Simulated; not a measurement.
Ta$_{4}$Si: single-point calculation

- system: Ta$_{4}$Si (slab, 5 atoms in the cell)
- method: DFT, PBE, plane waves, PAW, PAW set soft_1, Ueff = 5 eV on Ta d, no spin polarisation

The structure derives from an entry of the Crystallography Open Database. Figures and captions count atoms from 1; the log counts them from 0 in places.

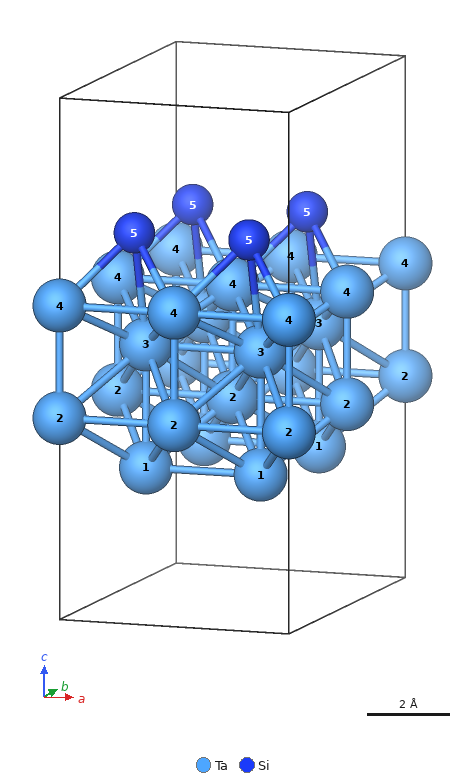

Fig. 1: The structure as given in the input (ball-and-stick view of the 2 × 2 repeat of the cell, with the vacuum cut short, seen slightly off an axis; atoms are numbered from 1 in the order of the input).

## Input file
```yaml
crystal:
  lattice:
    - [2.986180352, 0.0, 0.0]
    - [0.0, 4.2230967535, 0.0]
    - [0.0, 0.0, 19.7920392286]
  atoms:
    - { symbol: Ta, position: [0.5, 0.5, 0.2021014588] }
    - { symbol: Ta, position: [0.0, 0.0, 0.2775403844] }
    - { symbol: Ta, position: [0.5, 0.5, 0.3568510217] }
    - { symbol: Ta, position: [0.0, 0.0, 0.4189583061] }
    - { symbol: Si, position: [0.5, 0.3, 0.5042294596] }
kpoints:
  mp_grid: { grid: [9, 6, 1] }
hamiltonian:
  xc: pbe
  pseudopotentials: { kind: paw, paw: { folder: soft_1 } }
  hubbard: { sites: [{ species: Ta, l: d, u_eff: 5.0 }], double_counting: fll }
scf:
  occupations: { method: gaussian, width: 0.01 }
output:
  forces: true
  eigenvalues: true
efield:
  axis: 3
  dipole_correction: true
  ramp_width: 0.04
```

Command:
```bash
dft run input.yaml --threads 2 --pin off --max-ram 6144MiB --backend cpu --events-out ev --progress --plain --runs-dir out
```

## Output
```
Ta: projections on atomic orbitals take those of the free atom [Kr 4d10 4f14] 5s2 5p6 5d3 6s2, of charge +0.00 (hamiltonian.pseudopotentials.projection_atoms); the dataset's partial waves leave at most 5.8e-5 of an orbital's norm unspanned inside its sphere
Si: projections on atomic orbitals take those of the free atom [Ne] 3s2 3p2, of charge +0.00 (hamiltonian.pseudopotentials.projection_atoms); the dataset's partial waves leave at most 4.7e-8 of an orbital's norm unspanned inside its sphere
Engine: dft, x86_64-unknown-linux-gnu
Pseudopotentials: kind: paw
Pseudopotential: Ta, paw, valence charge 13, recommended cutoff 420 eV (normal), [file]
Pseudopotential: Si, paw, valence charge 4, recommended cutoff 420 eV (normal), [file]
Functional definition: PBE
  parameter kappa = 0.804
  parameter beta = 0.06672455060314922
  exchange = pbe_x(kappa = kappa, mu = beta*pi^2/3)
  correlation = pbe_c(beta = beta)
Crystal: 5 atoms, lattice volume = 249.596 Å³
Basis set: ecut = 420 eV, 4845 PW (Γ), exchange–correlation on 40×60×270 points (8 copies of the dense FFT grid, shifted against one another)
Bands: 34, of which v1, the nominal top of the filled ones, is band 28 counted from 1 (27 counted from 0)
Symmetry: 2 space group operations
Space group: Pm (ITA 6), of the structure as read, at distance tolerance 6.3e-5 Å
k-points: 20 of 54 (time reversal used)
Non-local potential: Ta, projectors of the file, l = 0: 3, l = 1: 2, l = 2: 2, l = 3: 1
Non-local potential: Si, projectors of the file, l = 0: 2, l = 1: 2, l = 2: 1
PAW form: soft (Blöchl's): semilocal exchange-correlation on the pseudo side does not see the compensation charge
PAW one-centre angular grid: Ta, 590 points (default); XC on 64 Gauss nodes
PAW one-centre angular grid: Si, 110 points (default); XC on 64 Gauss nodes
Initial density: superposition of atomic densities (neutral atoms: chi_scale 0, normalization atom)
Initial wavefunctions: pseudopotential atomic-orbital guess
Functional: x = pbe(κ = 0.804, μ = 0.2195149727645171), c = pbe(β = 0.06672455060314922)
SCF iter   1: F=—  HF=-40342.223382 eV  |F-HF|=—  |Δ(HF+E_count)|=         —  Δρ=3.96e-2  dr2=3.55e1  ethr=3.10e-3  p=-0.000 e·Å  D=-3.43e-7 V/Å  ΔV_dip=0.00 eV  dr2_dipole=6.16e0  V_vac-E_F(+/−)=6.16/6.16 eV  ⟨swp⟩=10.8  Hψ=3735  notcnv=0
efield: sawtooth ramp at fractional position 0.8332 (placed from the atoms, in the widest stretch of the axis that holds none; the zero of the levels goes with the place), width 0.0400; the density the first Hamiltonian is built on has a dipole p = -0.000 e·Å; the dipole correction subtracts the counter field D = -3.43e-7 V/Å, which shifts the + side's vacuum level by +0.00 eV against the − side's; the planar-averaged density in the ramp window peaks in size at 4.5e-7 e/Å³
preconditioner: auto → LDOS  [metal: Δε(μ)=0.008 eV  Ē_g=4.199 eV  σ=0.010 eV  W_gap=0.44  n_scr=32 (ndim 8)  ℏωp=11.5 eV  f_vac=0.508  D(μ)=9.65/eV (n_scr^D=76)  β→1.0]
SCF iter   2: F=—  HF=-40340.680085 eV  |F-HF|=—  |Δ(HF+E_count)|=    1.54e0  Δρ=2.69e-2  dr2=1.36e1  ethr=3.10e-3  p=-0.146 e·Å  D=-1.06e-1 V/Å  ΔV_dip=2.09 eV  dr2_dipole=1.62e0  V_vac-E_F(+/−)=5.32/3.22 eV  ⟨swp⟩=3.3  Hψ=1444  notcnv=0  defer=32
SCF iter   3: F=—  HF=-40340.660384 eV  |F-HF|=—  |Δ(HF+E_count)|=   1.97e-2  Δρ=2.27e-2  dr2=8.96e0  ethr=3.10e-3  p=-0.232 e·Å  D=-1.68e-1 V/Å  ΔV_dip=3.32 eV  dr2_dipole=3.78e0  V_vac-E_F(+/−)=4.66/1.34 eV  ⟨swp⟩=4.8  Hψ=1792  notcnv=0  defer=31
SCF iter   4: F=—  HF=-40340.574086 eV  |F-HF|=—  |Δ(HF+E_count)|=   8.63e-2  Δρ=1.36e-2  dr2=1.56e0  ethr=3.10e-3  p=-0.115 e·Å  D=-8.34e-2 V/Å  ΔV_dip=1.65 eV  dr2_dipole=3.02e-1  V_vac-E_F(+/−)=4.46/2.81 eV  ⟨swp⟩=3.2  Hψ=978  notcnv=0  defer=31
SCF iter   5: F=—  HF=-40340.485609 eV  |F-HF|=—  |Δ(HF+E_count)|=   8.85e-2  Δρ=5.26e-3  dr2=3.32e-1  ethr=2.79e-3  p=-0.105 e·Å  D=-7.60e-2 V/Å  ΔV_dip=1.50 eV  dr2_dipole=3.01e-2  V_vac-E_F(+/−)=4.81/3.30 eV  ⟨swp⟩=2.6  Hψ=1048  notcnv=0  defer=30
SCF iter   6: F=—  HF=-40340.488092 eV  |F-HF|=—  |Δ(HF+E_count)|=   2.48e-3  Δρ=2.02e-3  dr2=5.07e-2  ethr=5.93e-4  p=-0.089 e·Å  D=-6.45e-2 V/Å  ΔV_dip=1.28 eV  dr2_dipole=2.08e-2  V_vac-E_F(+/−)=4.77/3.49 eV  ⟨swp⟩=2.4  Hψ=955  notcnv=0  defer=30
SCF iter   7: F=—  HF=-40340.492973 eV  |F-HF|=—  |Δ(HF+E_count)|=   4.88e-3  Δρ=1.17e-3  dr2=7.23e-3  ethr=9.06e-5  p=-0.093 e·Å  D=-6.72e-2 V/Å  ΔV_dip=1.33 eV  dr2_dipole=2.72e-5  V_vac-E_F(+/−)=4.82/3.49 eV  ⟨swp⟩=3.2  Hψ=1071  notcnv=0  defer=30
SCF iter   8: F=—  HF=-40340.496106 eV  |F-HF|=—  |Δ(HF+E_count)|=   3.13e-3  Δρ=7.74e-4  dr2=4.43e-3  ethr=1.29e-5  p=-0.095 e·Å  D=-6.91e-2 V/Å  ΔV_dip=1.37 eV  dr2_dipole=1.32e-3  V_vac-E_F(+/−)=4.80/3.43 eV  ⟨swp⟩=3.8  Hψ=1146  notcnv=0  defer=31
SCF iter   9: F=—  HF=-40340.498636 eV  |F-HF|=—  |Δ(HF+E_count)|=   2.53e-3  Δρ=5.67e-4  dr2=4.47e-3  ethr=7.92e-6  p=-0.095 e·Å  D=-6.90e-2 V/Å  ΔV_dip=1.37 eV  dr2_dipole=8.44e-4  V_vac-E_F(+/−)=4.81/3.45 eV  ⟨swp⟩=3.9  Hψ=1123  notcnv=0  defer=29
SCF iter  10: F=—  HF=-40340.499203 eV  |F-HF|=—  |Δ(HF+E_count)|=   5.67e-4  Δρ=3.52e-4  dr2=2.05e-3  ethr=7.92e-6  p=-0.097 e·Å  D=-7.02e-2 V/Å  ΔV_dip=1.39 eV  dr2_dipole=9.64e-4  V_vac-E_F(+/−)=4.82/3.43 eV  ⟨swp⟩=2.9  Hψ=977  notcnv=0  defer=31
SCF iter  11: F=—  HF=-40340.499558 eV  |F-HF|=—  |Δ(HF+E_count)|=   3.56e-4  Δρ=2.56e-4  dr2=8.50e-4  ethr=3.66e-6  p=-0.095 e·Å  D=-6.90e-2 V/Å  ΔV_dip=1.37 eV  dr2_dipole=1.23e-4  V_vac-E_F(+/−)=4.82/3.45 eV  ⟨swp⟩=3.3  Hψ=1001  notcnv=0  defer=30
SCF iter  12: F=—  HF=-40340.499647 eV  |F-HF|=—  |Δ(HF+E_count)|=   8.89e-5  Δρ=1.70e-4  dr2=5.95e-5  ethr=1.52e-6  p=-0.095 e·Å  D=-6.88e-2 V/Å  ΔV_dip=1.36 eV  dr2_dipole=2.26e-6  V_vac-E_F(+/−)=4.82/3.45 eV  ⟨swp⟩=2.1  Hψ=861  notcnv=0  defer=29
SCF iter  13: F=—  HF=-40340.499832 eV  |F-HF|=—  |Δ(HF+E_count)|=   1.85e-4  Δρ=1.38e-4  dr2=7.49e-5  ethr=1.06e-7  p=-0.094 e·Å  D=-6.83e-2 V/Å  ΔV_dip=1.35 eV  dr2_dipole=3.14e-5  V_vac-E_F(+/−)=4.81/3.46 eV  ⟨swp⟩=3.4  Hψ=1519  notcnv=0  defer=30
SCF iter  14: F=—  HF=-40340.500092 eV  |F-HF|=—  |Δ(HF+E_count)|=   2.59e-4  Δρ=1.06e-4  dr2=2.53e-5  ethr=1.06e-7  p=-0.093 e·Å  D=-6.77e-2 V/Å  ΔV_dip=1.34 eV  dr2_dipole=3.70e-6  V_vac-E_F(+/−)=4.81/3.47 eV  ⟨swp⟩=3.6  Hψ=1529  notcnv=0  defer=30
SCF iter  15: F=—  HF=-40340.500253 eV  |F-HF|=—  |Δ(HF+E_count)|=   1.61e-4  Δρ=7.34e-5  dr2=1.60e-5  ethr=4.52e-8  p=-0.093 e·Å  D=-6.71e-2 V/Å  ΔV_dip=1.33 eV  dr2_dipole=1.22e-6  V_vac-E_F(+/−)=4.81/3.48 eV  ⟨swp⟩=4.0  Hψ=1601  notcnv=0  defer=30
SCF iter  16: F=—  HF=-40340.500340 eV  |F-HF|=—  |Δ(HF+E_count)|=   8.75e-5  Δρ=4.45e-5  dr2=6.97e-6  ethr=2.87e-8  p=-0.092 e·Å  D=-6.65e-2 V/Å  ΔV_dip=1.32 eV  dr2_dipole=6.17e-7  V_vac-E_F(+/−)=4.81/3.49 eV  ⟨swp⟩=4.2  Hψ=1667  notcnv=0  defer=30
SCF iter  17: F=—  HF=-40340.500350 eV  |F-HF|=—  |Δ(HF+E_count)|=   1.03e-5  Δρ=2.59e-5  dr2=1.79e-6  ethr=1.24e-8  p=-0.092 e·Å  D=-6.64e-2 V/Å  ΔV_dip=1.31 eV  dr2_dipole=1.01e-7  V_vac-E_F(+/−)=4.81/3.50 eV  ⟨swp⟩=3.2  Hψ=1391  notcnv=0  defer=30
SCF iter  18: F=—  HF=-40340.500354 eV  |F-HF|=—  |Δ(HF+E_count)|=   3.42e-6  Δρ=1.54e-5  dr2=1.17e-6  ethr=3.20e-9  p=-0.092 e·Å  D=-6.63e-2 V/Å  ΔV_dip=1.31 eV  dr2_dipole=8.52e-9  V_vac-E_F(+/−)=4.81/3.50 eV  ⟨swp⟩=4.0  Hψ=1532  notcnv=0  defer=30
SCF iter  19: F=—  HF=-40340.500355 eV  |F-HF|=—  |Δ(HF+E_count)|=   6.82e-7  Δρ=9.08e-6  dr2=7.30e-7  ethr=2.08e-9  p=-0.092 e·Å  D=-6.63e-2 V/Å  ΔV_dip=1.31 eV  dr2_dipole=2.95e-7  V_vac-E_F(+/−)=4.81/3.50 eV  ⟨swp⟩=2.1  Hψ=869  notcnv=0  defer=30
SCF iter  20: F=-40340.500355 eV  HF=-40340.500355 eV  |F-HF|=2.45e-8  |Δ(HF+E_count)|=   2.93e-7  Δρ=5.55e-6  dr2=9.90e-8  ethr=1.79e-10  p=-0.092 e·Å  D=-6.64e-2 V/Å  ΔV_dip=1.31 eV  dr2_dipole=4.20e-10  V_vac-E_F(+/−)=4.81/3.50 eV  ⟨swp⟩=16.1  Hψ=3682  notcnv=0
SCF 1 converged in 20 iterations: F = -40340.500355 eV  dr2 = 9.90e-8
  greatest PAW one-centre occupation: 0.999 electrons in one spin orbital (limit 2), on the Ta atom at site 1 (counted from 0), in its partial waves of l = 0
```

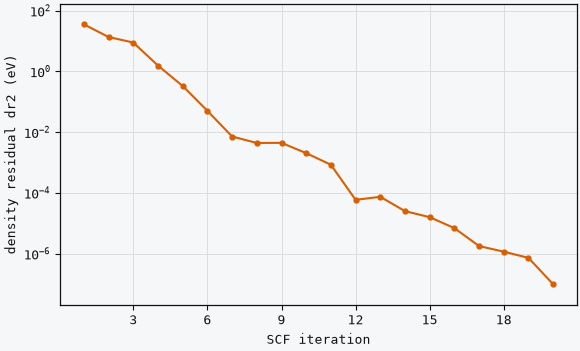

Fig. 2: Convergence of the self-consistent field: density residual dr2 against the SCF iteration. The residual falls almost steadily, with no more than small rises.

```
SCF converged after 20 iterations
Free energy (F): -40340.500355 eV
Harris-Foulkes:  -40340.500355 eV  (|F-HF|=2.45e-8)
Internal energy: -40340.500338 eV  (E = F + TS)
E sigma→0 (E₀):  -40340.500347 eV
Entropy (-TS):   -0.000016 eV (-0.003 meV/atom)
Fermi energy:    3.607280 eV
Dipole field:    D = -0.066378 V/Å  (p = -0.091559 e·Å, saw-weighted, corrected)
Work function:   Φ+ = 4.8117 eV   Φ− = 3.4979 eV
Levels:          The Fermi level and band energies are counted from a zero that moves with the ramp; work functions are not
--- Per-component energies (eV) ---
  E_band       = -1239.525879
  E_kinetic    = 1599.341245
  E_local      = -36035.246656  (includes V_loc(G=0)·N_el)
  E_nonlocal   = -21.214882
  E_hartree    = 17299.013534
  E_xc         = -1333.932899
  E_vxc        = -971.976681  (∫ρ·V_xc dr)
  E_hubbard    = 22.628841  (on-site DFT+U / exact-exchange correction)
  E_vhub       = 5.946389  (the Hubbard potential's part of the band-sum identity)
  E_paw        = -33728.804208  (= ΣΔE_a)
  E_vpaw       = -412.499045  (= ΣTr[D̂ρ^β])
  E_aug_tail   = 0.000411  (compensation charges beyond the density's cutoff)
  E_efield     = 0.003039  (sawtooth field / dipole correction)
  E_vefield    = -1.885065  (∫n·V_field dr)
  E_ewald      = 11857.711235
  E_smearing   = -0.000016  (= −TS)
  E_closure    = -0.000000  (closes the sum)
  Σ components = -40340.500355   (vs F -40340.500355, Δ=0.00e0)
--- Forces (eV/Å), atoms counted from 1 ---
  atom   1  Ta     0.00000000    -0.06109438     0.62118631
  atom   2  Ta    -0.00000000     0.08039645    -1.13350740
  atom   3  Ta    -0.00000000    -0.09715200    -1.05734377
  atom   4  Ta     0.00000000    -1.06511327     1.31719647
  atom   5  Si     0.00000000     1.14301866     0.25246504
  max |Σ_I F_I| component: 5.55e-5 eV/Å
--- Band table (eV; the first three rows and the last of 20) ---
  k-point 0: bands = ["-65.1317", "-64.5043", "-64.4229", "-64.3249", "-31.8092", "-31.7384", "-31.3264", "-31.1264", "-31.0115", "-31.0000", "-30.8931", "-30.8179", "-30.6837", "-30.6125", "-30.4715", "-30.4462", "-5.5150", "-3.4971", "-1.2293", "-0.1396", "0.3478", "0.8248", "1.9083", "2.1645", "2.5796", "2.8656", "3.4464", "3.8513", "4.0301", "4.3200", "4.5807", "5.0663", "5.3890", "5.5368"]
  k-point 1: bands = ["-65.1314", "-64.5009", "-64.4203", "-64.3302", "-31.8241", "-31.7303", "-31.3512", "-31.1005", "-31.0589", "-30.9908", "-30.8292", "-30.8038", "-30.6859", "-30.6101", "-30.4934", "-30.4724", "-5.3218", "-3.2608", "-1.2374", "-0.1230", "0.1183", "0.8302", "1.8263", "2.1577", "2.6380", "3.1965", "3.3352", "3.7887", "4.0470", "4.1735", "4.5460", "4.8024", "5.2667", "5.4525"]
  k-point 2: bands = ["-65.1300", "-64.4935", "-64.4117", "-64.3449", "-31.8469", "-31.7297", "-31.3547", "-31.1945", "-30.9912", "-30.9714", "-30.7747", "-30.7451", "-30.6776", "-30.6185", "-30.5516", "-30.5241", "-4.8947", "-2.5604", "-1.2390", "-0.4792", "-0.3946", "0.9296", "1.7251", "2.2724", "2.7102", "3.0779", "3.6259", "3.8215", "4.0402", "4.1193", "4.5569", "4.6999", "4.9798", "4.9961"]
  k-point 19: bands = ["-65.1008", "-64.4662", "-64.3736", "-64.3240", "-31.7593", "-31.7087", "-31.5437", "-31.3920", "-31.3825", "-31.1556", "-31.0722", "-30.9450", "-30.8250", "-30.6547", "-30.5789", "-30.5502", "-2.6304", "-0.5342", "-0.0095", "0.6495", "1.2598", "1.6002", "2.0043", "2.2155", "2.5302", "2.5735", "2.9711", "3.5524", "3.5710", "4.1923", "4.5896", "4.8745", "5.4344", "5.7187"]
Occupation matrices written to [file]
```

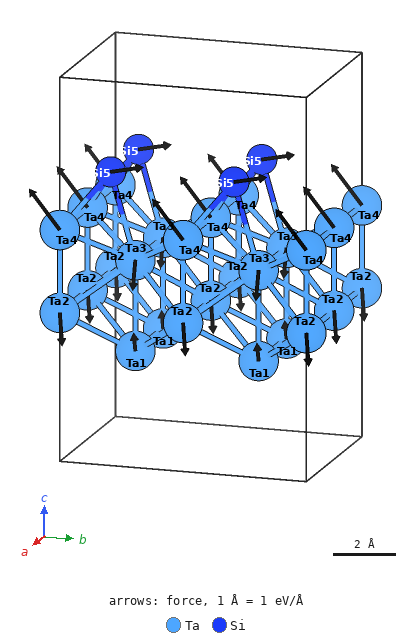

Fig. 3: Forces on the atoms as black arrows (ball-and-stick view of the 2 × 2 repeat of the cell, with the vacuum cut short, seen slightly off an axis; atoms are numbered from 1 in the order of the input). The largest act on Ta4 (1.69 eV/Å); Si5 (1.17 eV/Å); Ta2 (1.14 eV/Å); Ta3 (1.06 eV/Å), among others. The geometry is not a stationary point of this energy.

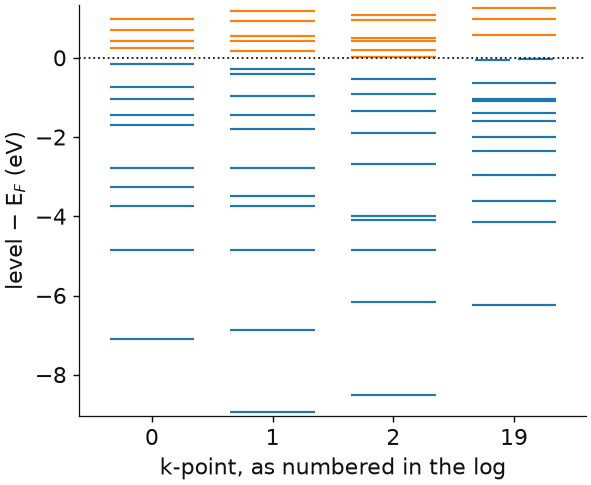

Fig. 4: Kohn–Sham levels near the Fermi level (dotted) at the few k-points that the log prints; levels within 0.02 eV of each other stand side by side. The system is metallic on the full mesh.

## Summary

| quantity | value |
| --- | --- |
| outcome | converged |
| electrons treated | 56 |
| free energy | −40340.5004 eV |
| Fermi energy | 3.607 eV |
| gap on the k-point mesh | none (metallic) |
| largest force (length of the vector) | 1.694 eV/Å |
| hardware | 2 threads of Intel Xeon (Granite Rapids), 32 GiB of memory available, shared host |
| wall time | 8.9 s (CPU time 17 s) |
| peak memory | 0.57 GiB |

Settings chosen away from the usual ones: scf.occupations.width set to 0.01 (from 0.1); hamiltonian.hubbard set to {"sites": [{"species": "Ta", "l": "d", "u_eff": 5.0}], "double_counting": "fll"}; basis.ecutwfc removed. Spin–orbit coupling is left out, which matters for Ta.
